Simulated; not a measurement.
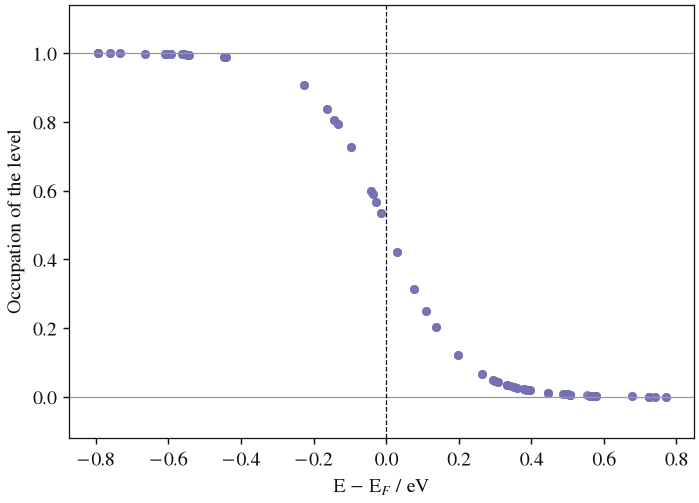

Occupations of the one-electron levels of the k mesh against their energy, from a run on TiTe$_{2}$, space group P-3m1 (No. 164), 3 atoms in the cell, with the program.

**Name the smearing function and its width.**

Fermi-Dirac smearing with a width of 0.1 eV. The occupations stay between 0 and 1 and have long exponential tails; the slope at the Fermi level is 1/(4 × width).

Cost: the run behind this (3 atoms in its input) needed 1.8 min of wall time on one thread of Arm Neoverse V1. The host was shared, and the program was a development build.
